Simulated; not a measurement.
## SiH₅ClO: geometry relaxation

SiH₅ClO, computed with RKS PBE0-D4/def2-TZVP.

Figures and captions count atoms from 1; the log counts them from 0 in places.

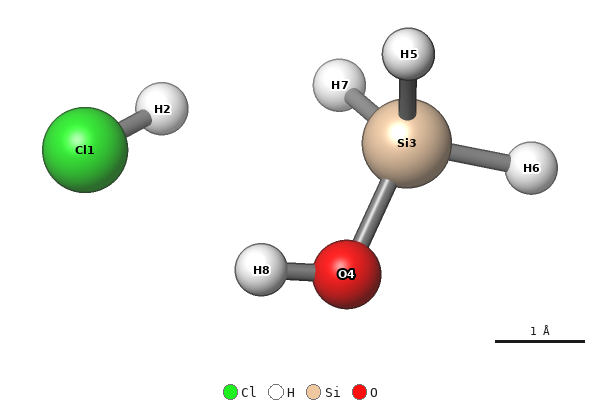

*The input geometry (ball-and-stick view, seen at a tilt; atoms are numbered from 1 in the order of the input).*

**Input**
```yaml
crystal:
  periodic: [false, false, false]
  atoms:
    - {symbol: Cl, position_ang: [0.077255, 0.354895, -2.589484]}
    - {symbol: H, position_ang: [0.977962, -0.051560, -1.736176]}
    - {symbol: Si, position_ang: [0.062510, 0.027635, 1.012723]}
    - {symbol: O, position_ang: [-1.286281, -0.589306, 0.235682]}
    - {symbol: H, position_ang: [0.041532, 1.526036, 1.171569]}
    - {symbol: H, position_ang: [0.127048, -0.628118, 2.357204]}
    - {symbol: H, position_ang: [1.339679, -0.308034, 0.255198]}
    - {symbol: H, position_ang: [-1.339806, -0.331548, -0.706716]}
basis:
  gaussian: {orbitals: def2-TZVP}
hamiltonian: {xc: pbe0, dispersion: d4}
relax: {f_tol: 0.005, max_steps: 200}
```

Hardware: 4 threads of Arm Neoverse V1, 23 GiB of memory available, shared host.

Launched with:
```bash
dft run in.yaml --threads 4 --pin off --events-out ev --progress --plain --max-ram 9574MiB
```

**Log**
```
Functional definition: PBE0
  name "PBE0"
  cite "Adamo & Barone, J. Chem. Phys. 110, 6158 (1999) doi:10.1063/1.478522"
  cite "Perdew, Burke & Ernzerhof, Phys. Rev. Lett. 77, 3865 (1996) doi:10.1103/PhysRevLett.77.3865"
  parent pbe
  parameter a = 0.25
  parameter kappa = 0.804
  parameter beta = 0.06672455060314922
  exchange = (1 - a)*pbe_x(kappa = kappa, mu = beta*pi^2/3) + a*exact_x
  correlation = pbe_c(beta = beta)
907 factors; their error is unknown
mean field evaluation 1: about -22517.3926 eV, gradient 5.1e1 eV
mean field evaluation 2: about -22508.3125 eV, gradient 8.6e1 eV
mean field evaluation 4: about -22521.5110 eV, gradient 1.8e0 eV
mean field evaluation 8: about -22521.5149 eV, gradient 6.2e-2 eV
mean field evaluation 16: about -22521.5900 eV, gradient 1.2e-5 eV
mean field -22521.58999500 eV, -827.6531666342 hartree, gradient 1.2e-5 eV, S^2 0.000000; 0 other end points of the search recorded, 0 dependent functions left out
the calculation of the forces begins
reference -22521.59002436 eV, -827.6531677133 hartree; 22, 22 occupied and 113, 113 virtual orbitals, 907 factors
relax step   1: F+E_penalty+E_count = -22521.69676496 eV  Δ(F+E_penalty+E_count) = +0.000e0 eV  max|allowed force component| = 7.812e-1 eV/Å  Δτ_max = 0.0000 Å  (26 SCF iters, accepted)
these checks for a lower state are left out or cut short: starts, cluster_reference, orbital_swaps, neighbouring_geometries, increment
907 factors; their error is unknown
mean field -22521.62567606 eV, -827.6544778889 hartree, gradient 1.5e-5 eV, S^2 0.000000; 0 other end points of the search recorded, 0 dependent functions left out
[... from here on the field's lines of each further geometry are left out, up to the last ...]
relax step   2: F+E_penalty+E_count = -22521.72746744 eV  Δ(F+E_penalty+E_count) = -3.070e-2 eV  max|allowed force component| = 5.251e-1 eV/Å  Δτ_max = 0.1922 Å  (28 SCF iters, accepted)
relax step   3: F+E_penalty+E_count = -22521.69905502 eV  Δ(F+E_penalty+E_count) = +2.841e-2 eV  max|allowed force component| = 7.581e-1 eV/Å  Δτ_max = 0.1589 Å  (29 SCF iters, rejected (line search))
relax step   4: F+E_penalty+E_count = -22521.74492766 eV  Δ(F+E_penalty+E_count) = -1.746e-2 eV  max|allowed force component| = 1.334e-1 eV/Å  Δτ_max = 0.0764 Å  (29 SCF iters, accepted)
relax step   5: F+E_penalty+E_count = -22521.74462422 eV  Δ(F+E_penalty+E_count) = +3.034e-4 eV  max|allowed force component| = 2.992e-1 eV/Å  Δτ_max = 0.0966 Å  (29 SCF iters, rejected (line search))
relax step   6: F+E_penalty+E_count = -22521.74836039 eV  Δ(F+E_penalty+E_count) = -3.433e-3 eV  max|allowed force component| = 4.148e-2 eV/Å  Δτ_max = 0.0483 Å  (28 SCF iters, accepted)
relax step   7: F+E_penalty+E_count = -22521.74860917 eV  Δ(F+E_penalty+E_count) = -2.488e-4 eV  max|allowed force component| = 2.999e-2 eV/Å  Δτ_max = 0.0157 Å  (29 SCF iters, accepted)
relax step   8: F+E_penalty+E_count = -22521.74884139 eV  Δ(F+E_penalty+E_count) = -2.322e-4 eV  max|allowed force component| = 1.521e-2 eV/Å  Δτ_max = 0.0222 Å  (30 SCF iters, accepted)
relax step   9: F+E_penalty+E_count = -22521.74900018 eV  Δ(F+E_penalty+E_count) = -1.588e-4 eV  max|allowed force component| = 3.030e-3 eV/Å  Δτ_max = 0.0192 Å  (30 SCF iters, accepted)
relax step  10: F+E_penalty+E_count = -22521.74903514 eV  Δ(F+E_penalty+E_count) = -3.496e-5 eV  max|allowed force component| = 9.098e-3 eV/Å  Δτ_max = 0.0198 Å  (30 SCF iters, accepted)
relax step  11: F+E_penalty+E_count = -22521.74903986 eV  Δ(F+E_penalty+E_count) = -4.721e-6 eV  max|allowed force component| = 7.986e-3 eV/Å  Δτ_max = 0.0054 Å  (31 SCF iters, accepted)
relax step  12: F+E_penalty+E_count = -22521.74904161 eV  Δ(F+E_penalty+E_count) = -1.749e-6 eV  max|allowed force component| = 1.258e-2 eV/Å  Δτ_max = 0.0037 Å  (21 SCF iters, accepted)
the calculation of the forces begins
reference -22521.64647071 eV, -827.6552420784 hartree; 22, 22 occupied and 113, 113 virtual orbitals, 907 factors
relax step  13: F+E_penalty+E_count = -22521.74905238 eV  Δ(F+E_penalty+E_count) = -1.077e-5 eV  max|allowed force component| = 2.546e-3 eV/Å  Δτ_max = 0.0046 Å  (22 SCF iters, accepted)
```

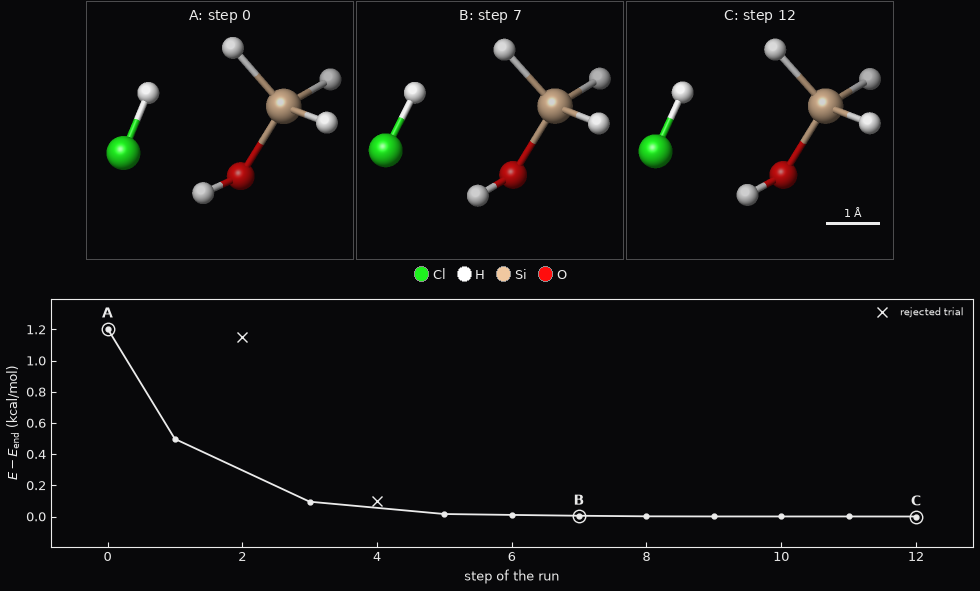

*Frames of the relaxation (ball-and-stick view, seen at a tilt) above the curves, on which the letters mark them (the first geometry is step 0 here and step 1 in the log).*

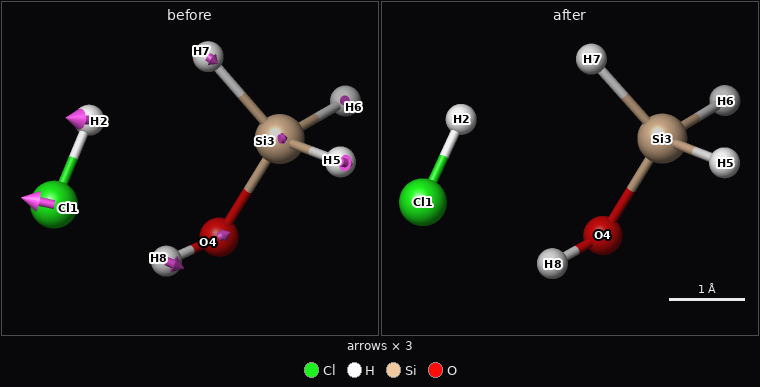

*Before (left) and after (right) the relaxation, at one scale (ball-and-stick view, seen at a tilt). The pink arrows give the displacements, magnified 3 times.*

Over 12 geometry steps the energy falls by 1.21 kcal/mol. Largest force component: 0.78 eV/Å at the start, 0.0025 eV/Å at the end. The line search rejected the trial steps at points 2, 4 (counted from 0) and went back. The atom that moves furthest after the best rigid fit is Cl1 (0.15 Å). By element the largest moves are Cl 0.15 Å, H 0.13 Å, O 0.06 Å, Si 0.04 Å. Distances before and after: Si3–O4 1.674 → 1.642 Å, Si3–H7 1.522 → 1.497 Å, Cl1–H2 1.306 → 1.284 Å, Si3–H5 1.507 → 1.487 Å. Among the angles that change: Si3–O4–H8 113.2° → 116.9°. (Atoms are counted from 1 in the order of the input.)

```
907 factors; their error is unknown
mean field -22521.64644112 eV, -827.6552409908 hartree, gradient 1.4e-5 eV, S^2 0.000000; 1 other end points of the search recorded, 0 dependent functions left out
the calculation of the forces begins
reference -22521.64647071 eV, -827.6552420784 hartree; 22, 22 occupied and 113, 113 virtual orbitals, 907 factors
Total energy: -22521.74908197 eV, -827.6590129727 hartree
Atom 0 at     0.128599     0.298094    -2.722245 Å, force     0.000218    -0.000098     0.000410 eV/Å
Atom 1 at     1.023846    -0.028612    -1.861552 Å, force    -0.000364    -0.000021    -0.000209 eV/Å
Atom 2 at     0.058696     0.025002     1.052748 Å, force     0.000355    -0.000654    -0.002546 eV/Å
Atom 3 at    -1.265373    -0.561560     0.279776 Å, force    -0.000525     0.000331     0.000687 eV/Å
Atom 4 at     0.004423     1.498910     1.243569 Å, force    -0.000006     0.000680     0.000670 eV/Å
Atom 5 at     0.126602    -0.659738     2.362647 Å, force    -0.000095    -0.000281     0.000652 eV/Å
Atom 6 at     1.307752    -0.271947     0.282003 Å, force     0.000397     0.000335     0.000646 eV/Å
Atom 7 at    -1.384646    -0.300149    -0.636946 Å, force     0.000019    -0.000292    -0.000311 eV/Å
Dipole moment:     0.218513     0.076744    -0.077909 e Å
```

**Trajectory as extended XYZ (Å, eV, eV/Å), 13 frames, from step=1 to step=13**
```
8
Properties=species:S:1:pos:R:3:forces:R:3 step=1 energy=-22521.69677
Cl    0.0773    0.3549   -2.5895    0.4233  -0.1655   0.2782
H     0.9780   -0.0516   -1.7362   -0.3868   0.1880  -0.3750
Si    0.0625    0.0276    1.0127   -0.3516  -0.2510  -0.1460
O    -1.2863   -0.5893    0.2357    0.7812   0.5985  -0.2598
H     0.0415    1.5260    1.1716   -0.0562  -0.3576  -0.0815
H     0.1270   -0.6281    2.3572   -0.0419   0.1299  -0.2957
H     1.3397   -0.3080    0.2552   -0.3490   0.0659   0.1503
H    -1.3398   -0.3315   -0.7067   -0.0190  -0.2082   0.7294
8
Properties=species:S:1:pos:R:3:forces:R:3 step=2 energy=-22521.72747
Cl    0.1538    0.3425   -2.7654    0.3570  -0.1813   0.5251
H     0.9495   -0.0036   -1.7894   -0.3291   0.1633  -0.4787
Si    0.0628    0.0182    1.0528   -0.2868  -0.1761  -0.1506
O    -1.2808   -0.5862    0.2873    0.4774   0.3314  -0.1174
H     0.0274    1.5026    1.1903   -0.0154  -0.0859   0.0027
H     0.1225   -0.6333    2.3836    0.0064   0.0433  -0.0614
H     1.3115   -0.3167    0.2825   -0.1039   0.0212   0.0338
H    -1.3469   -0.3237   -0.6416   -0.1055  -0.1158   0.2466
8
Properties=species:S:1:pos:R:3:forces:R:3 step=3 energy=-22521.69906 accepted=F
Cl    0.1861    0.2528   -2.6948   -0.5164   0.2376  -0.6354
H     1.0052   -0.0900   -1.7997    0.5057  -0.2158   0.5793
Si    0.0435    0.0177    1.0324    0.7581   0.4829   0.3181
O    -1.2213   -0.5710    0.2212   -0.7030  -0.5409   0.3042
H    -0.0428    1.4805    1.2982   -0.0494  -0.0029  -0.0727
H     0.2096   -0.6631    2.3366   -0.1710  -0.1581  -0.0695
H     1.2776   -0.2156    0.2320    0.1986   0.0192  -0.0028
H    -1.4579   -0.2112   -0.6258   -0.0227   0.1779  -0.4211
8
Properties=species:S:1:pos:R:3:forces:R:3 step=4 energy=-22521.74493
Cl    0.1904    0.2936   -2.7443    0.0196  -0.0157   0.0758
H     0.9574   -0.0120   -1.7565   -0.0059   0.0090  -0.0603
Si    0.0597    0.0168    1.0357    0.0552   0.0531   0.0372
O    -1.2632   -0.5809    0.2701    0.0090  -0.0078   0.1334
H     0.0033    1.4931    1.2208   -0.0095  -0.0300  -0.0267
H     0.1626   -0.6476    2.3554   -0.0418  -0.0307  -0.0519
H     1.2987   -0.2817    0.2477    0.0146   0.0146   0.0008
H    -1.4091   -0.2812   -0.6288   -0.0411   0.0075  -0.1084
8
Properties=species:S:1:pos:R:3:forces:R:3 step=5 energy=-22521.74462 accepted=F
Cl    0.1598    0.2955   -2.7043    0.2847  -0.0918   0.2779
H     1.0426   -0.0111   -1.8021   -0.2992   0.0955  -0.2860
Si    0.0563    0.0189    1.0355    0.0106   0.0074  -0.0236
O    -1.2759   -0.5781    0.2864   -0.0212   0.0012   0.0381
H    -0.0014    1.4938    1.2101    0.0062   0.0142   0.0081
H     0.1561   -0.6524    2.3493   -0.0096  -0.0148   0.0061
H     1.2888   -0.2815    0.2406    0.0354   0.0034   0.0167
H    -1.4264   -0.2851   -0.6154   -0.0069  -0.0151  -0.0373
8
Properties=species:S:1:pos:R:3:forces:R:3 step=6 energy=-22521.74836
Cl    0.1648    0.2993   -2.7152    0.0251  -0.0113   0.0405
H     0.9962   -0.0160   -1.7850   -0.0224   0.0099  -0.0415
Si    0.0607    0.0208    1.0347    0.0188   0.0171   0.0297
O    -1.2690   -0.5731    0.2786   -0.0030   0.0018   0.0087
H     0.0064    1.4966    1.2145    0.0010  -0.0106  -0.0041
H     0.1486   -0.6535    2.3494   -0.0080  -0.0021  -0.0181
H     1.3033   -0.2794    0.2526   -0.0023   0.0025   0.0013
H    -1.4110   -0.2947   -0.6296   -0.0092  -0.0073  -0.0165
8
Properties=species:S:1:pos:R:3:forces:R:3 step=7 energy=-22521.74861
Cl    0.1582    0.3006   -2.7171    0.0179  -0.0084   0.0300
H     1.0011   -0.0185   -1.7998   -0.0157   0.0071  -0.0299
Si    0.0606    0.0215    1.0384    0.0186   0.0125   0.0135
O    -1.2675   -0.5717    0.2787   -0.0071  -0.0003   0.0073
H     0.0061    1.4971    1.2187    0.0012  -0.0081  -0.0017
H     0.1438   -0.6541    2.3526   -0.0062  -0.0015  -0.0132
H     1.3049   -0.2789    0.2591   -0.0052   0.0037   0.0044
H    -1.4072   -0.2960   -0.6307   -0.0034  -0.0049  -0.0104
8
Properties=species:S:1:pos:R:3:forces:R:3 step=8 energy=-22521.74884
Cl    0.1493    0.3037   -2.7193    0.0055  -0.0039   0.0148
H     1.0085   -0.0210   -1.8205   -0.0040   0.0025  -0.0131
Si    0.0601    0.0222    1.0426    0.0140   0.0069   0.0152
O    -1.2668   -0.5700    0.2799   -0.0054  -0.0024   0.0082
H     0.0065    1.4975    1.2234   -0.0002  -0.0026  -0.0023
H     0.1375   -0.6534    2.3569   -0.0053  -0.0020  -0.0063
H     1.3066   -0.2797    0.2686   -0.0020   0.0025  -0.0029
H    -1.4017   -0.2993   -0.6316   -0.0025  -0.0009  -0.0136
8
Properties=species:S:1:pos:R:3:forces:R:3 step=9 energy=-22521.74900
Cl    0.1399    0.3017   -2.7166   -0.0025   0.0005  -0.0009
H     1.0182   -0.0212   -1.8370    0.0022  -0.0011  -0.0004
Si    0.0595    0.0236    1.0461   -0.0017  -0.0030  -0.0028
O    -1.2681   -0.5656    0.2812    0.0018   0.0009   0.0026
H     0.0075    1.4984    1.2294    0.0004   0.0015   0.0010
H     0.1327   -0.6554    2.3587   -0.0008   0.0001  -0.0009
H     1.3059   -0.2783    0.2722   -0.0018   0.0011   0.0015
H    -1.3957   -0.3031   -0.6340    0.0025   0.0000  -0.0001
8
Properties=species:S:1:pos:R:3:forces:R:3 step=10 energy=-22521.74904
Cl    0.1314    0.3023   -2.7208    0.0065  -0.0032   0.0082
H     1.0235   -0.0236   -1.8560   -0.0068   0.0023  -0.0073
Si    0.0591    0.0244    1.0511   -0.0085  -0.0068  -0.0091
O    -1.2672   -0.5628    0.2820    0.0041   0.0020  -0.0032
H     0.0076    1.4989    1.2364   -0.0001   0.0044   0.0019
H     0.1268   -0.6563    2.3629    0.0011   0.0001   0.0035
H     1.3070   -0.2774    0.2803    0.0002   0.0000  -0.0007
H    -1.3882   -0.3055   -0.6358    0.0035   0.0011   0.0067
8
Properties=species:S:1:pos:R:3:forces:R:3 step=11 energy=-22521.74904
Cl    0.1278    0.3019   -2.7184    0.0076  -0.0021   0.0046
H     1.0257   -0.0259   -1.8603   -0.0080   0.0022  -0.0062
Si    0.0589    0.0244    1.0514   -0.0025  -0.0028  -0.0056
O    -1.2657   -0.5632    0.2801   -0.0005  -0.0014   0.0074
H     0.0064    1.4988    1.2381   -0.0006   0.0026  -0.0001
H     0.1259   -0.6564    2.3633   -0.0008  -0.0016   0.0019
H     1.3080   -0.2764    0.2823    0.0007   0.0007  -0.0005
H    -1.3872   -0.3032   -0.6366    0.0042   0.0024  -0.0015
8
Properties=species:S:1:pos:R:3:forces:R:3 step=12 energy=-22521.74904
Cl    0.1275    0.3019   -2.7199   -0.0021   0.0006  -0.0022
H     1.0238   -0.0280   -1.8616    0.0024  -0.0008   0.0019
Si    0.0591    0.0245    1.0519    0.0025  -0.0002   0.0126
O    -1.2653   -0.5629    0.2805   -0.0019  -0.0013  -0.0048
H     0.0051    1.4990    1.2393    0.0020  -0.0010   0.0000
H     0.1248   -0.6576    2.3635    0.0032   0.0027  -0.0020
H     1.3086   -0.2751    0.2828   -0.0012   0.0007   0.0001
H    -1.3837   -0.3019   -0.6365   -0.0048  -0.0007  -0.0055
8
Properties=species:S:1:pos:R:3:forces:R:3 step=13 energy=-22521.74905
Cl    0.1286    0.2981   -2.7222    0.0002  -0.0001   0.0004
H     1.0238   -0.0286   -1.8616   -0.0004   0.0000  -0.0002
Si    0.0587    0.0250    1.0527    0.0004  -0.0007  -0.0025
O    -1.2654   -0.5616    0.2798   -0.0005   0.0003   0.0007
H     0.0044    1.4989    1.2436    0.0000   0.0007   0.0007
H     0.1266   -0.6597    2.3626   -0.0001  -0.0003   0.0007
H     1.3078   -0.2719    0.2820    0.0004   0.0003   0.0006
H    -1.3846   -0.3001   -0.6369    0.0000  -0.0003  -0.0003
```

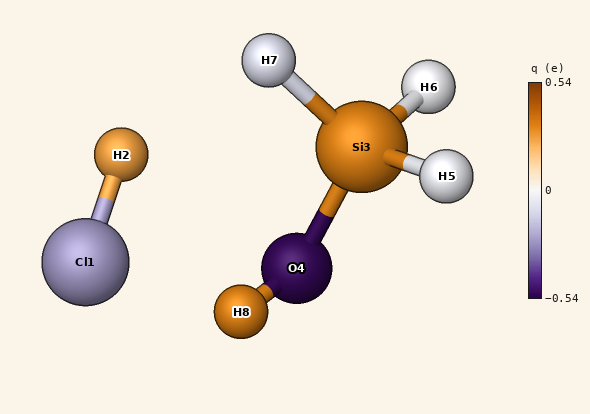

*Mulliken charges, as the colour of each atom (ball-and-stick view, seen at a tilt; atoms are numbered from 1 in the order of the input; Mulliken charges depend strongly on the basis).*

By element: Cl −0.25, H −0.09 to +0.32, Si +0.32 and O −0.51 e.

**Results in brief**

- outcome: converged
- total energy: −22521.7491 eV
- mean-field energy: −22521.6465 eV
- dispersion energy: −0.1026 eV
- SCF solution under orbital rotations: stable
- largest force (length of the vector) at the end: 0.003 eV/Å
- dipole moment: 1.17 D
- wall time: 20 s (CPU time 70 s)
- peak memory: 0.25 GiB
